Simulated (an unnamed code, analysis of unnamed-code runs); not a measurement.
# Ge3N4 (P6_3/m), nudged elastic band: Li_i hop between interstitial places (q = 0), part 2 of 7

Aim: the barrier of one jump in Ge3N4 (P6_3/m) at charge 0: Li_i hop between interstitial places. The model is a cell of 56 host atoms with 1 Li put in; Li is the atom that moves.

unnamed code; plane-wave PAW DFT, PBEsol; nudged elastic band between two relaxed defect structures; PAW set soft_1.

So far: Set-up; Relaxation of the start point, charge 0.

**2. Relaxation of the start point, charge 0 (continued)**

Level of this step: plane-wave PAW DFT, PBEsol; relaxation of all atoms of a defect supercell; PAW set soft_1 (unnamed code).

Relaxation path:

| step | energy less that of the first step (eV) | largest force component (eV/Å) |
| --- | --- | --- |
| 1 | 0.0000 | 1.6710 |
| 2 | -0.7609 | 0.7844 |
| 3 | -0.9915 | 0.1539 |
| 4 | -1.0050 | 0.0724 |
| 5 | -1.0110 | 0.0334 |
| 6 | -1.0116 | 0.0216 |
| 7 | -1.0119 | 0.0104 |

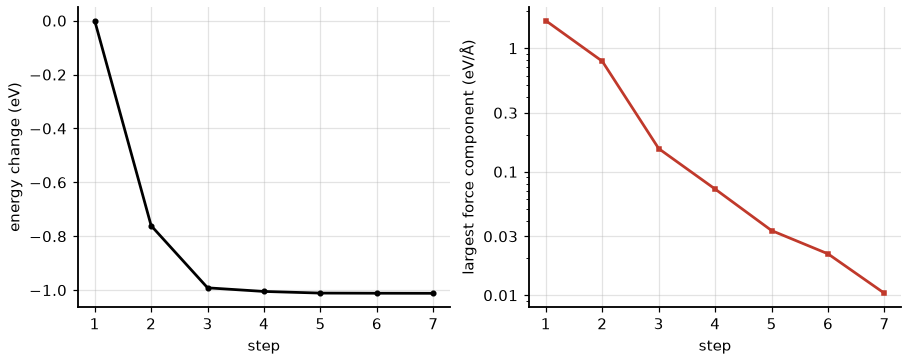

Energy and largest force along the relaxation.

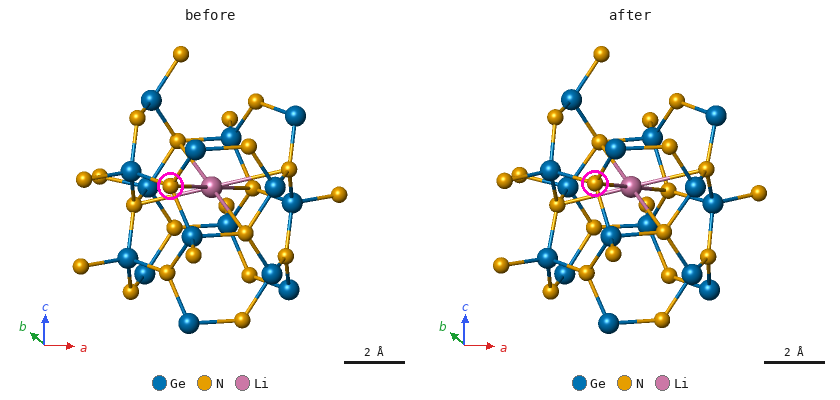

Before and after: the atoms that start within 5 Å of the centre. N38, which moves most, is ringed if it is among them.

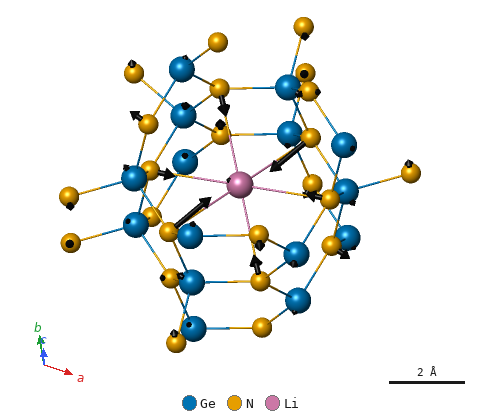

Displacements in the relaxation from the typed sites near the centre, exaggerated; the longest in the cell stands for 0.26 Å.

The atoms that moved most (Å, from the sites as typed, ahead of the random displacement):

| atom | dx | dy | dz | length |
| --- | --- | --- | --- | --- |
| N38 | 0.120 | 0.234 | 0.016 | 0.264 |
| N28 | -0.117 | -0.227 | -0.015 | 0.256 |
| N39 | 0.071 | -0.105 | -0.004 | 0.127 |
| N26 | -0.069 | 0.099 | 0.003 | 0.120 |
| N23 | 0.101 | 0.013 | 0.001 | 0.102 |
| N41 | -0.093 | -0.013 | 0.000 | 0.094 |
| N37 | -0.080 | 0.020 | 0.010 | 0.083 |
| N27 | 0.078 | -0.020 | -0.009 | 0.081 |

Neighbours of Li57 at the end:

| atom | distance (Å) |
| --- | --- |
| N38 | 2.423 |
| N28 | 2.448 |
| N39 | 2.543 |
| N23 | 2.561 |
| N26 | 2.574 |
| N41 | 2.607 |
| Ge18 | 2.948 |
| Ge31 | 2.949 |
| Ge30 | 2.958 |
| Ge15 | 2.974 |
| Ge19 | 2.992 |
| Ge34 | 3.002 |

Numbers from this step:

- free energy: -114406.3737 eV
- total moment: 1 μB
- integral of the absolute spin density: 1.036 μB
- spin contamination: 2.58e-4
- r.m.s. move of the farther half of the atoms: 0.02690 Å
- largest move from the ideal geometry of this structure, a common shift of the far atoms taken out: 0.2636 Å

The relaxation gained 1.012 eV and ended with a largest force component of 0.010 eV/Å.

**3. Relaxation of the end point, charge 0**

The end point is relaxed in the same cell and settings, so that the two energies compare. Atoms more than 3.2 Å from the middle of the hop start where the first relaxation left them, the nearer ones on or close to their ideal places, with small random displacements.

Input file q0_M1.end/input.yaml:

```yaml
crystal:
  lattice:
    - [8.05725114, -3.0e-08, 0.0]
    - [-4.02862554, 6.97778418, 0.0]
    - [0.0, 0.0, 12.33860571]
  atoms:
    - { symbol: Ge, position: [0.83062194, 0.23983259, 0.18623573] }
    - { symbol: Ge, position: [0.59211004, 0.83118668, 0.06230853] }
    - { symbol: Ge, position: [0.23720862, 0.40486183, 0.06213759] }
    - { symbol: Ge, position: [0.76171428, 0.59457602, 0.18649093] }
    - { symbol: Ge, position: [0.40759738, 0.16796048, 0.18658253] }
    - { symbol: Ge, position: [0.16818303, 0.76022244, 0.06250532] }
    - { symbol: "N", position: [0.66649862, 0.33503282, 0.18746003] }
    - { symbol: "N", position: [0.33251192, 0.66461914, 0.06396756] }
    - { symbol: "N", position: [0.66855162, 0.97541835, 0.18723303] }
    - { symbol: "N", position: [0.69603884, 0.67241527, 0.06203025] }
    - { symbol: "N", position: [0.97502047, 0.30694804, 0.06194611] }
    - { symbol: "N", position: [0.02434194, 0.69570231, 0.18736489] }
    - { symbol: "N", position: [0.33331273, 0.02404145, 0.06206111] }
    - { symbol: "N", position: [0.2997918, 0.3234299, 0.18672595] }
    - { symbol: Ge, position: [0.83056246, 0.23716216, 0.4375] }
    - { symbol: Ge, position: [0.59132221, 0.83123856, 0.31162386] }
    - { symbol: Ge, position: [0.23716216, 0.4065997, 0.3125] }
    - { symbol: Ge, position: [0.76283784, 0.5934003, 0.4375] }
    - { symbol: Ge, position: [0.4065997, 0.16943754, 0.4375] }
    - { symbol: Ge, position: [0.16758553, 0.75917878, 0.3118155] }
    - { symbol: "N", position: [0.6658764, 0.33624175, 0.44060441] }
    - { symbol: "N", position: [0.33213674, 0.66367157, 0.31553176] }
    - { symbol: "N", position: [0.66961934, 0.97420195, 0.4375] }
    - { symbol: "N", position: [0.69180773, 0.66920506, 0.31135875] }
    - { symbol: "N", position: [0.97420195, 0.30458261, 0.3125] }
    - { symbol: "N", position: [0.02579805, 0.69541739, 0.4375] }
    - { symbol: "N", position: [0.33843273, 0.02289308, 0.31168688] }
    - { symbol: "N", position: [0.30458261, 0.33038066, 0.4375] }
    - { symbol: Ge, position: [0.83182828, 0.24060266, 0.68805444] }
    - { symbol: Ge, position: [0.5934003, 0.83056246, 0.5625] }
    - { symbol: Ge, position: [0.23716216, 0.4065997, 0.5625] }
    - { symbol: Ge, position: [0.76394676, 0.59677162, 0.6889693] }
    - { symbol: Ge, position: [0.40832979, 0.16866414, 0.68822229] }
    - { symbol: Ge, position: [0.16706656, 0.75670593, 0.56361835] }
    - { symbol: "N", position: [0.66751231, 0.33640053, 0.68433533] }
    - { symbol: "N", position: [0.33313335, 0.66342274, 0.55925777] }
    - { symbol: "N", position: [0.66087136, 0.97693734, 0.68823818] }
    - { symbol: "N", position: [0.69541739, 0.66961934, 0.5625] }
    - { symbol: "N", position: [0.97420195, 0.30458261, 0.5625] }
    - { symbol: "N", position: [0.0248951, 0.6866407, 0.68876014] }
    - { symbol: "N", position: [0.33038066, 0.02579805, 0.5625] }
    - { symbol: "N", position: [0.30786341, 0.33074768, 0.68840579] }
    - { symbol: Ge, position: [0.8314165, 0.23957224, 0.93732669] }
    - { symbol: Ge, position: [0.59199268, 0.83188963, 0.81330983] }
    - { symbol: Ge, position: [0.23789037, 0.40527172, 0.81334039] }
    - { symbol: Ge, position: [0.76239637, 0.59495861, 0.93770189] }
    - { symbol: Ge, position: [0.40747651, 0.16861904, 0.93755845] }
    - { symbol: Ge, position: [0.16898218, 0.75999339, 0.8135995] }
    - { symbol: "N", position: [0.66707898, 0.33518605, 0.93583078] }
    - { symbol: "N", position: [0.33309853, 0.66479256, 0.81241279] }
    - { symbol: "N", position: [0.66612811, 0.97579445, 0.93782004] }
    - { symbol: "N", position: [0.69979386, 0.67644188, 0.81316102] }
    - { symbol: "N", position: [0.97522377, 0.30395726, 0.81245101] }
    - { symbol: "N", position: [0.02457634, 0.69285314, 0.9378781] }
    - { symbol: "N", position: [0.33093134, 0.02446615, 0.81259963] }
    - { symbol: "N", position: [0.30359731, 0.32744096, 0.93779063] }
    - { symbol: Li, position: [0.994, 1.0665, 0.4127] }
basis:
  ecutwfc: 420
  xc_grid: 2
hamiltonian:
  xc: pbesol
  pseudopotentials: { kind: paw, paw: { folder: soft_1 }, xc_functional: pbe }
kpoints:
  mp_grid: { grid: [1, 1, 1], shift: [0.25, 0.25, 0.25] }
magnetization:
  spin_polarized: true
  initial_magnetization: 1
  spin_locking: { lock_magnetization: hard }
scf:
  occupations: { method: fixed }
  max_iter: 120
output:
  forces: true
relax:
  f_tol: 0.02
  max_steps: 70
  random_displacement: { amplitude: 0.01, seed: 5744 }
```

Command:

```bash
$ dft run input.yaml --threads 4 --pin off --max-ram 8478MiB --backend cpu --events-out ev --progress --plain --runs-dir out
```

Numbers of over 12 decimals in the logs are rounded to 6 here.

The program printed:

```text
[...]
Crystal: 57 atoms, lattice volume = 693.698 Å³
Basis set: ecut = 420 eV, 13655 PW (Γ), exchange–correlation on 108×108×180 points (8 copies of the dense FFT grid, shifted against one another)
Bands: 307, of which v1, the nominal top of the filled ones, is band 250 counted from 1 (249 counted from 0)
Symmetry: 1 space group operations
k-points: 1
[...]
Starting moments: Σ|m| = 1 μB on 57 of 57 sites
[...]
SCF iter   1: F=—  HF=-114430.279596 eV  |F-HF|=—  |Δ(HF+E_count)|=         —  Δρ=5.80e-2 (↑5.68e-2 ↓5.80e-2)  dr2=8.59e1  dr2_m=3.12e-2  M=1.000 μB ∫|m|=1.052 μB  β_m=0.30  ethr=3.10e-3  ⟨swp⟩=5.0  Hψ=1874  notcnv=0  defer=104
[...]
F+E_penalty+E_count = -114406.36445433 eV   max|allowed force component| = 1.552e-2 eV/Å
  atoms:
    - { symbol: Ge, position: [0.831605, 0.241538, 0.186794] }
    - { symbol: Ge, position: [0.592137, 0.832760, 0.061991] }
    [... 12 atoms left out ...]
    - { symbol: Ge, position: [0.832306, 0.244523, 0.438703] }
    [... 3 atoms left out ...]
    - { symbol: Ge, position: [0.408759, 0.167661, 0.439109] }
    [... 3 atoms left out ...]
    - { symbol: N, position: [0.686851, 0.976692, 0.437813] }
    [... 1 atom left out ...]
    - { symbol: N, position: [0.974753, 0.294971, 0.312656] }
    - { symbol: N, position: [0.024472, 0.716170, 0.438151] }
    [... 1 atom left out ...]
    - { symbol: N, position: [0.272457, 0.297507, 0.438021] }
    [... 2 atoms left out ...]
    - { symbol: Ge, position: [0.236282, 0.404320, 0.563658] }
    [... 6 atoms left out ...]
    - { symbol: N, position: [0.691808, 0.670273, 0.564731] }
    - { symbol: N, position: [0.975064, 0.314673, 0.563692] }
    [... 17 atoms left out ...]
    - { symbol: Li, position: [0.995261, 0.997536, 0.387143] }
[key lines of the parts left out:]
SCF converged after 2 iterations
Magnetization: 1.0000 μB (250.0000 up, 249.0000 down)
Free energy (F): -114406.364454 eV
Fermi energy:    12.163598 (↑ 12.163598, ↓ 8.707771) eV
```

The job ended after 3.1 min (4 threads of Intel Xeon Platinum 8259CL at 2.50GHz (Skylake/Cascade Lake), shared host; peak memory 2.2 GiB; 12 min of CPU time).

The steps of the relaxation:

| step | energy less that of the first step (eV) | largest force component (eV/Å) |
| --- | --- | --- |
| 1 | 0.0000 | 2.0465 |
| 2 | -0.5731 | 0.8144 |
| 3 | -0.7140 | 0.2238 |
| 4 | -0.7343 | 0.1891 |
| 5 | -0.7528 | 0.1029 |
| 6 | -0.7587 | 0.0601 |
| 7 | -0.7605 | 0.0461 |
| 8 | -0.7605 | 0.0443 |
| 9 | -0.7617 | 0.0155 |
| 10 | -0.7617 | 0.0155 |

The atoms that moved most (Å, from the sites as typed, ahead of the random displacement):

| atom | dx | dy | dz | length |
| --- | --- | --- | --- | --- |
| Li57 | 0.288 | -0.481 | -0.315 | 0.643 |
| N28 | -0.127 | -0.229 | 0.007 | 0.262 |
| N24 | 0.107 | 0.187 | 0.016 | 0.216 |
| N26 | -0.094 | 0.145 | 0.009 | 0.173 |
| N27 | -0.135 | 0.014 | 0.016 | 0.137 |
| N23 | 0.129 | 0.017 | 0.004 | 0.130 |
| N40 | -0.048 | 0.074 | -0.004 | 0.088 |
| N41 | 0.077 | -0.012 | 0.018 | 0.080 |

Neighbours of Li57 at the end:

| atom | distance (Å) |
| --- | --- |
| N28 | 2.414 |
| N26 | 2.475 |
| N23 | 2.485 |
| N24 | 2.511 |
| N25 | 2.648 |
| N27 | 2.696 |
| Ge18 | 2.897 |
| Ge15 | 2.950 |
| Ge19 | 2.970 |
| Ge16 | 2.991 |

This step gave:

```
free energy                                                                                       : -114406.3645 eV
total moment                                                                                      : 1 μB
integral of the absolute spin density                                                             : 1.035 μB
spin contamination                                                                                : 2.07e-4
r.m.s. move of the farther half of the atoms                                                      : 0.02577 Å
largest move from the ideal geometry of this structure, a common shift of the far atoms taken out : 0.6532 Å
```

The relaxation gained 0.762 eV and ended with a largest force component of 0.016 eV/Å. The end lies 0.009 eV above the start.

[end of part 2 of 7]

[Logs are printed without paths, hosts, clocks, repeated set-up lines and the standing remarks that a program may print on its own settings, such as how far it seeks lower states.]

[Hosts, paths, dates, database ids (printed as entryN), source tags and the programs' standing remarks are cut or masked in the printed files.]
